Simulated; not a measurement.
## Be (P6_3/mmc): phonon-mediated transition temperature

What Tc do the phonons of Be (P6_3/mmc) give, and how does it depend on μ*? The cell shown first is a relaxed one, from steps not shown here.

Method: DFT PBE, scalar-relativistic, plane waves, PseudoDojo norm-conserving pseudopotentials, in the first sound run; inputs show where later runs differ.

## (1) The cell after earlier relaxation steps

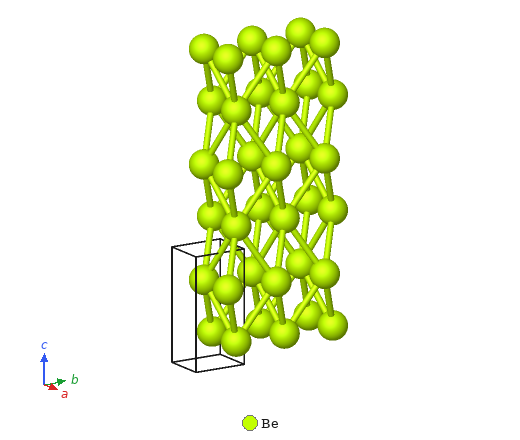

The cell as given, slightly off an axis (beryllium green). 2×3×3 cells are drawn.

## (2) Resistivity: PseudoDojo files

The run that gives the couplings also evaluates McMillan's and Allen and Dynes's formulas and, where asked, the Eliashberg equations, over a range of μ*.

Input file input.yaml:

```yaml
crystal:
  lattice:
    - [2.2641767529, 0.0, 0.0]
    - [-1.1320883765, 1.9608345866, 0.0]
    - [0.0, 0.0, 3.5846447688]
  atoms:
    - { symbol: Be, position: [0.3333333333, 0.6666666667, 0.25] }
    - { symbol: Be, position: [0.6666666667, 0.3333333333, 0.75] }
kpoints:
  mp_grid: { grid: [18, 18, 9] }
hamiltonian:
  xc: pbe
  pseudopotentials: { kind: nc, accuracy: standard }
scf:
  occupations: { method: methfessel_paxton, width: 0.2 }
output:
  eigenvalues: true
phonons:
  method: dfpt
  qmesh: [6, 6, 3]
  temperatures: { t_max: 1000, t_step: 50 }
  qpath:
    path:
      - [[0.0, 0.0, 0.0], [0.5, 0.0, 0.0], [0.33333333, 0.33333333, 0.0], [0.0, 0.0, 0.0], [0.0, 0.0, 0.5], [0.5, 0.0, 0.5], [0.33333333, 0.33333333, 0.5], [0.0, 0.0, 0.5]]
      - [[0.5, 0.0, 0.5], [0.5, 0.0, 0.0]]
    npoints: 6
  electrical_resistivity:
    mesh: [24, 24, 12]
    temperatures: [20.0, 50.0, 80.0, 100.0, 150.0, 200.0, 273.0, 300.0, 400.0, 500.0, 600.0, 800.0]
  superconductivity: { mesh: [24, 24, 12], eliashberg_equations: false }
```

Command:

```console
dft run input.yaml --threads 16 --pin off --max-ram 92160MiB --backend cuda --events-out ev --progress --plain --runs-dir out --max-vram 78GiB
```

Numbers of over 12 decimals in the logs are rounded to 6 here.

Output:

```text
Engine: dft, aarch64-unknown-linux-gnu
Pseudopotentials: kind: nc
Pseudopotential: Be, nc, valence charge 4, recommended cutoff 1197.300995 eV (normal), Be.nc.paw (PseudoDojo's, or run here from an input of PseudoDojo's; its table is named by hamiltonian.pseudopotentials.accuracy)
Functional definition: PBE
  parameter kappa = 0.804
  parameter beta = 0.066725
  exchange = pbe_x(kappa = kappa, mu = beta*pi^2/3)
  correlation = pbe_c(beta = beta)
[...]
Crystal: 2 atoms, lattice volume = 15.915 Å³
Basis set: ecut = 1197.300995 eV, 1461 PW (Γ), exchange–correlation on 54×54×96 points (8 copies of the dense FFT grid, shifted against one another)
Bands: 8, of which v1, the nominal top of the filled ones, is band 4 counted from 1 (3 counted from 0)
Symmetry: 24 space group operations
k-points: 185 of 2916
Non-local potential: Be, projectors of the file, l = 0: 2, l = 1: 2
Initial density: superposition of atomic densities (chi_scale 0.1, normalization cell)
Initial wavefunctions: pseudopotential atomic-orbital guess
[...]
Functional: x = pbe(κ = 0.804, μ = 0.219515), c = pbe(β = 0.066725)
SCF iter   1: F=—  HF=-759.462796 eV  |F-HF|=—  |Δ(HF+E_count)|=         —  Δρ=3.88e-2  dr2=3.97e-2  ethr=3.10e-3  ⟨swp⟩=5.0  Hψ=11410  notcnv=0
preconditioner: auto → none  [insulator: Δε(μ)=0.197 eV  Ē_g=12.871 eV  σ=0.200 eV  W_gap=0.59  n_scr=2 (ndim 8)  ℏωp=18.6 eV  f_vac=0.000  D(μ)=0.19/eV (n_scr^D=0)  ε∞_Penn≈3.1]
SCF iter   2: F=—  HF=-759.455955 eV  |F-HF|=—  |Δ(HF+E_count)|=   6.84e-3  S|Δr|=    0.00e0  Δρ=1.83e-2  dr2=8.63e-3  ethr=4.96e-4  ⟨swp⟩=1.0  Hψ=2960  notcnv=0
[...]
SCF iter   6: F=-759.454925 eV  HF=-759.454925 eV  |F-HF|=0.00e0  |Δ(HF+E_count)|=  5.90e-10  S|Δr|=    0.00e0  Δρ=1.52e-7  dr2=1.00e-12  ethr=1.00e-12  ⟨swp⟩=5.8  Hψ=7905  notcnv=0
SCF 1 converged in 6 iterations: F = -759.454925 eV  dr2 = 1.00e-12
[...]
NSCF: frozen V_eff on 185 k-points, pencils in batches of 32, up to order 32
[...]
NSCF: frozen V_eff on 185 k-points
[...]
DFPT response loops at q = (0, 0, 0) (fractional): preconditioner auto → Kerker (q_TF=auto, 2.433 Å⁻¹) (partly filled bands, converged f_vac=0.000); β = 1.00, the filter's whole step (`scf.mixing.beta` (0.50) is not read by the response loops under this deck's `scf.mixing.preconditioner`; to damp them name `kerker` or `kerker_dos`, under which they read `scf.mixing.beta`, and type it under 1.00, their step now; both keys bind the ground state too); Anderson in place of MSR1; while a model of the screening serves, it and β = 1 on shorter waves in the place of filter and β
[...]
NSCF: frozen V_eff on 185 k-points
[...]
DFPT response loops at q = (0, 0, 0.333333) (fractional): mixed as the last ones told, above
[...]
DFPT response loops at q = (0, 0.166667, 0) (fractional): mixed as the last ones told, above
[...]
DFPT response loops at q = (0, 0.166667, 0.333333) (fractional): mixed as the last ones told, above
[...]
DFPT response loops at q = (0, 0.333333, 0) (fractional): mixed as the last ones told, above
[...]
DFPT response loops at q = (0, 0.333333, 0.333333) (fractional): mixed as the last ones told, above
[...]
DFPT response loops at q = (0, -0.5, 0) (fractional): mixed as the last ones told, above
[...]
DFPT response loops at q = (0, -0.5, 0.333333) (fractional): mixed as the last ones told, above
[...]
DFPT response loops at q = (0.166667, 0.166667, 0) (fractional): mixed as the last ones told, above
[...]
DFPT response loops at q = (0.166667, 0.166667, 0.333333) (fractional): mixed as the last ones told, above
[...]
DFPT response loops at q = (0.166667, 0.333333, 0) (fractional): mixed as the last ones told, above
[...]
DFPT response loops at q = (0.166667, 0.333333, 0.333333) (fractional): mixed as the last ones told, above
[...]
DFPT response loops at q = (0.333333, 0.333333, 0) (fractional): mixed as the last ones told, above
[...]
DFPT response loops at q = (0.333333, 0.333333, 0.333333) (fractional): mixed as the last ones told, above
[...]
SCF 2 converged in 6 iterations: F = -759.454925 eV  dr2 = 1.01e-12
[...]
SCF converged after 6 iterations
[...]
Hall coefficient in a weak field at 50 K (a third of the trace): 1.016e-9 m³/C (as a tensor it moves by 3.1 % between the two finest meshes); by each state's relaxation time: 1.111e-9 m³/C; by a constant relaxation time: 5.951e-10 m³/C
  mean free path at 80 K (of a tensor a third of its trace): 6044 nm by what each carries, 4680 by the Fermi surface alone
  Hall coefficient in a weak field at 80 K (a third of the trace): 1.333e-9 m³/C (as a tensor it moves by 16.0 % between the two finest meshes); by each state's relaxation time: 1.243e-9 m³/C; by a constant relaxation time: 5.965e-10 m³/C
  mean free path at 100 K (of a tensor a third of its trace): 2326 nm by what each carries, 1809 by the Fermi surface alone
  Hall coefficient in a weak field at 100 K (a third of the trace): 1.277e-9 m³/C (as a tensor it moves by 16.6 % between the two finest meshes); by each state's relaxation time: 1.169e-9 m³/C; by a constant relaxation time: 5.989e-10 m³/C
  mean free path at 150 K (of a tensor a third of its trace): 439 nm by what each carries, 348 by the Fermi surface alone
  Hall coefficient in a weak field at 150 K (a third of the trace): 1.144e-9 m³/C (as a tensor it moves by 17.2 % between the two finest meshes); by each state's relaxation time: 1.051e-9 m³/C; by a constant relaxation time: 6.060e-10 m³/C
  mean free path at 200 K (of a tensor a third of its trace): 160 nm by what each carries, 131 by the Fermi surface alone
  Hall coefficient in a weak field at 200 K (a third of the trace): 1.049e-9 m³/C (as a tensor it moves by 16.8 % between the two finest meshes); by each state's relaxation time: 9.658e-10 m³/C; by a constant relaxation time: 6.110e-10 m³/C
  mean free path at 273 K (of a tensor a third of its trace): 66.3 nm by what each carries, 57.3 by the Fermi surface alone
  Hall coefficient in a weak field at 273 K (a third of the trace): 9.662e-10 m³/C (as a tensor it moves by 16.8 % between the two finest meshes); by each state's relaxation time: 8.890e-10 m³/C; by a constant relaxation time: 6.125e-10 m³/C
  mean free path at 300 K (of a tensor a third of its trace): 53.1 nm by what each carries, 46.6 by the Fermi surface alone
  Hall coefficient in a weak field at 300 K (a third of the trace): 9.455e-10 m³/C (as a tensor it moves by 17.0 % between the two finest meshes); by each state's relaxation time: 8.696e-10 m³/C; by a constant relaxation time: 6.115e-10 m³/C
  mean free path at 400 K (of a tensor a third of its trace): 30.0 nm by what each carries, 27.3 by the Fermi surface alone
  Hall coefficient in a weak field at 400 K (a third of the trace): 8.903e-10 m³/C (as a tensor it moves by 17.6 % between the two finest meshes); by each state's relaxation time: 8.184e-10 m³/C; by a constant relaxation time: 6.029e-10 m³/C
  mean free path at 500 K (of a tensor a third of its trace): 21.0 nm by what each carries, 19.5 by the Fermi surface alone
  Hall coefficient in a weak field at 500 K (a third of the trace): 8.484e-10 m³/C (as a tensor it moves by 17.9 % between the two finest meshes); by each state's relaxation time: 7.798e-10 m³/C; by a constant relaxation time: 5.892e-10 m³/C
  mean free path at 600 K (of a tensor a third of its trace): 16.4 nm by what each carries, 15.3 by the Fermi surface alone
  Hall coefficient in a weak field at 600 K (a third of the trace): 8.094e-10 m³/C (as a tensor it moves by 17.7 % between the two finest meshes); by each state's relaxation time: 7.440e-10 m³/C; by a constant relaxation time: 5.730e-10 m³/C
  mean free path at 800 K (of a tensor a third of its trace): 11.5 nm by what each carries, 10.8 by the Fermi surface alone
  Hall coefficient in a weak field at 800 K (a third of the trace): 7.334e-10 m³/C (as a tensor it moves by 15.9 % between the two finest meshes); by each state's relaxation time: 6.740e-10 m³/C; by a constant relaxation time: 5.375e-10 m³/C
  the resistivity times a path that all electrons share, by the Fermi surface of the deck's mesh alone (a third of the trace): 2.204e-15 Ω·m²
  not converged in the mesh (λ; λ_tr; the resistivity at 20 K by 87.26 %; the resistivity at 50 K by 29.39 %; the resistivity at 80 K by 87.33 %; the resistivity at 100 K by 95.82 %; the resistivity at 150 K by 94.19 %; the resistivity at 200 K by 91.25 %; the resistivity at 273 K by 89.13 %; the resistivity at 300 K by 88.60 %; the resistivity at 400 K by 86.93 %; the resistivity at 500 K by 85.33 %; the resistivity [...]
  vibrations of 108 cells: unjudged by the run; compare a larger repeat
  the changes of the potential over all sites missed a rigid shift's by 0.00 % (the site terms' by 0.00 %)
  at the force constants' own smearing the fine mesh and the k-points of their solves give squared frequencies that differ by 10.2 % of the larger at the most, at (0.3333, 0.3333, 0)
--- Superconductivity: potentials and phonons of a 6×6×3 supercell ---
  pairing by harmonic phonons, in the closed forms alone; spin fluctuations are left out, and so is spin–orbit coupling
           mesh         λ    ħω_log (meV)  μ* declared at (meV)
       24×24×12    0.1871          58.779               62.889
        12×12×6    0.1521          59.868               63.763
          6×6×3    0.2387          59.764               63.185
  λ by the species' shares of the modes' patterns: Be 0.1871
  transition temperature on the deck's mesh (K), isotropic and anisotropic, restricted to the Fermi surface (FSR) and over the full bandwidth (FBW), and the last with the density of states resolved in a narrower window:
        μ*   McMillan   Allen–Dynes      iso. FSR      iso. FBW    aniso. FSR    aniso. FBW  narrow window
      0.08      0.002         0.002             -             -             -             -              -
      0.10      0.000         0.000             -             -             -             -              -
      0.12      0.000         0.000             -             -             -             -              -
      0.13      0.000         0.000             -             -             -             -              -
      0.14      0.000         0.000             -             -             -             -              -
      0.16      0.000         0.000             -             -             -             -              -
      0.20          -             -             -             -             -             -              -
  not judged without the Eliashberg equations: between neighbouring meshes, the two finest first, λ moves by 18.70 % and 56.90 %
  vibrations of 108 cells: unjudged by the run; compare a larger repeat
  the changes of the potential over all sites missed a rigid shift's by 0.00 % (the site terms' by 0.00 %)
  at the force constants' own smearing the fine mesh and the k-points of their solves give squared frequencies that differ by 10.2 % of the larger at the most, at (0.3333, 0.3333, 0)
```

Elapsed: 59 s, on 1 × NVIDIA GB200 with 16 threads of Arm Neoverse V2, shared host; peak memory 4.3 GiB.

The column dr2 measures how far the density is from self-consistency, as an energy; F and HF (Harris–Foulkes) agree once it is small.

Numbers from this step:

- volume per atom: 7.957 Å³/atom
- metallic on mesh: yes
- gap on the k-mesh: 0 eV
- zero point energy: 0.1862 eV/cell
- share of imaginary modes: 0
- highest frequency on the path or at a solved wavevector: 687.3 cm⁻¹
- Debye temperature (second moment): 953 K
- resistivity at 300 K: 4.656 μΩ cm, mean of the axes
- coupling constant λ: 0.1871
- density of states at the Fermi level: 0.06735 states/eV a spin and cell
- log mean phonon energy ħω_log: 58.78 meV
- transport coupling constant λ_tr: 0.198, 0.198, 0.169 (xx, yy, zz)
- Drude plasma energy: 6.328, 6.328, 3.963 eV (xx, yy, zz)
- resistivity times mean free path: 15.13, 15.13, 35.87 × 10⁻¹⁶ Ω m² (xx, yy, zz)
- second-moment phonon energy ħω₂: 62.89 meV
- coupling λ by branch: 0.0397, 0.0234, 0.0393, 0.0239, 0.0295, 0.0313 (branches by rank of frequency)

An empty cell: under 1 mK by a formula, or no transition down to the floor of the Eliashberg search. Transition temperatures:

```
  μ*  McMillan Tc (K)  Allen–Dynes Tc (K)
0.08          0.00188             0.00189
 0.1                -                   -
0.12                -                   -
0.13                -                   -
0.14                -                   -
0.16                -                   -
 0.2                -                   -
```

## (3) Resistivity: finite displacements

Finite displacements in a supercell are the other road to force constants and couplings; here with the base functional.

This step: DFT PBE, scalar-relativistic, plane waves, PAW; PAW set soft_1.

input.yaml, as its differences from that of step 2:

```diff
@@ -2,5 +2,5 @@
   lattice:
-    - [2.2641767529, 0.0, 0.0]
-    - [-1.1320883765, 1.9608345866, 0.0]
-    - [0.0, 0.0, 3.5846447688]
+    - [2.2586039474, 0.0, 0.0]
+    - [-1.1293019737, 1.9560083955, 0.0]
+    - [0.0, 0.0, 3.575613274]
   atoms:
@@ -12,3 +12,3 @@
   xc: pbe
-  pseudopotentials: { kind: nc, accuracy: standard }
+  pseudopotentials: { kind: paw, paw: { folder: soft_1 } }
 scf:
@@ -18,4 +18,4 @@
 phonons:
-  method: dfpt
-  qmesh: [6, 6, 3]
+  method: fd
+  supercell: [6, 6, 3]
   temperatures: { t_max: 1000, t_step: 50 }
```

Output:

```text
[...]
Crystal: 216 atoms, lattice volume = 1706.024 Å³
Basis set: ecut = 420 eV, 33335 PW (Γ), exchange–correlation on 192×192×144 points (8 copies of the dense FFT grid, shifted against one another)
Bands: 648, of which v1, the nominal top of the filled ones, is band 216 counted from 1 (215 counted from 0)
Symmetry: 2592 space group operations
k-points: 6 of 27
[...]
SCF iter   1: F=—  HF=-20036.603010 eV  |F-HF|=—  |Δ(HF+E_count)|=         —  Δρ=1.74e-8  dr2=4.03e-12  ethr=1.00e-12  ⟨swp⟩=3.0  Hψ=7810  notcnv=0  defer=3
[...]
SCF iter   2: F=-20036.603010 eV  HF=-20036.603010 eV  |F-HF|=1.46e-11  |Δ(HF+E_count)|=  3.64e-12  S|Δr|=    0.00e0  Δρ=1.02e-8  dr2=1.41e-12  ethr=1.00e-12  ⟨swp⟩=5.5  Hψ=6725  notcnv=0
SCF 1 converged in 2 iterations: F = -20036.603010 eV  dr2 = 1.41e-12
[...]
Symmetry: 1 space group operations
k-points: 14 of 27 (time reversal used)
[...]
iter 1 solved again at ethr=6.21e-9 eV; its pass at ethr=3.10e-3 eV (dr2=2.68e-5 eV) is discarded
[...]
SCF iter   9: F=-20036.602982 eV  HF=-20036.602982 eV  |F-HF|=1.46e-11  |Δ(HF+E_count)|=  3.64e-12  S|Δr|=    0.00e0  Δρ=8.79e-9  dr2=2.48e-12  ethr=1.00e-12  ⟨swp⟩=3.0  Hψ=17066  notcnv=0
SCF 2 converged in 9 iterations: F = -20036.602982 eV  dr2 = 2.48e-12
[...]
Crystal: 2 atoms, lattice volume = 15.797 Å³
Basis set: ecut = 420 eV, 311 PW (Γ), exchange–correlation on 32×32×48 points (8 copies of the dense FFT grid, shifted against one another)
Bands: 6, of which v1, the nominal top of the filled ones, is band 2 counted from 1 (1 counted from 0)
[...]
SCF iter   1: F=—  HF=-185.568971 eV  |F-HF|=—  |Δ(HF+E_count)|=         —  Δρ=1.41e-2  dr2=2.29e-2  ethr=3.10e-3  ⟨swp⟩=4.6  Hψ=9052  notcnv=0
[...]
SCF iter   6: F=-185.524102 eV  HF=-185.524102 eV  |F-HF|=3.41e-13  |Δ(HF+E_count)|=  5.45e-11  S|Δr|=    0.00e0  Δρ=1.14e-7  dr2=1.59e-12  ethr=1.56e-12  ⟨swp⟩=2.0  Hψ=2037  notcnv=0
SCF 3 converged in 6 iterations: F = -185.524102 eV  dr2 = 1.59e-12
[...]
NSCF: frozen V_eff on 185 k-points, pencils in batches of 32, up to order 60
[...]
SCF converged after 2 iterations
[...]
vibrations of 108 cells: unjudged by the run; compare a larger repeat
[...]
--- Superconductivity: potentials and phonons of a 6×6×3 supercell ---
[...]
mesh         λ    ħω_log (meV)  μ* declared at (meV)
       24×24×12    0.1892          58.836               62.900
        12×12×6    0.1535          59.982               63.818
          6×6×3    0.2415          59.656               63.074
  λ by the species' shares of the modes' patterns: Be 0.1892
[...]
0.08      0.002         0.002             -             -             -             -              -
      0.10      0.000         0.000             -             -             -             -              -
      0.12      0.000         0.000             -             -             -             -              -
      0.13      0.000         0.000             -             -             -             -              -
      0.14      0.000         0.000             -             -             -             -              -
      0.16      0.000         0.000             -             -             -             -              -
      0.20          -             -             -             -             -             -              -
[...]
vibrations of 108 cells: unjudged by the run; compare a larger repeat
[...]
```

Wall time 70 s (1 × NVIDIA GB200 with 16 threads); peak memory 4.1 GiB; 4.2 min of CPU time.

Numbers from this step:

```
volume per atom                                         : 7.898 Å³/atom
zero point energy                                       : 0.1864 eV/cell
highest frequency on the path or at a solved wavevector : 686.5 cm⁻¹
Debye temperature (second moment)                       : 954 K
resistivity at 300 K                                    : 4.677 μΩ cm, mean of the axes
coupling constant λ                                     : 0.1892
density of states at the Fermi level                    : 0.06713 states/eV a spin and cell
log mean phonon energy ħω_log                           : 58.84 meV
transport coupling constant λ_tr                        : 0.2001, 0.2001, 0.1708 (xx, yy, zz)
Drude plasma energy                                     : 6.347, 6.347, 3.974 eV (xx, yy, zz)
resistivity times mean free path                        : 15.06, 15.06, 35.7 × 10⁻¹⁶ Ω m² (xx, yy, zz)
second-moment phonon energy ħω₂                         : 62.9 meV
coupling λ by branch                                    : 0.0401, 0.0239, 0.0398, 0.0242, 0.0296, 0.0315 (branches by rank of frequency)
```

An empty cell: under 1 mK by a formula, or no transition down to the floor of the Eliashberg search. Transition temperatures:

```
  μ*  McMillan Tc (K)  Allen–Dynes Tc (K)
0.08          0.00238             0.00239
 0.1                -                   -
0.12                -                   -
0.13                -                   -
0.14                -                   -
0.16                -                   -
 0.2                -                   -
```

(Part 1 of 2 ends here.)

[Logs are printed without paths, hosts, clocks, repeated set-up lines and the standing remarks that a program may print on its own settings, such as how far it seeks lower states.]

[Hosts, paths, dates, database ids (printed as entryN), source tags and the programs' standing remarks are cut or masked in the printed files.]
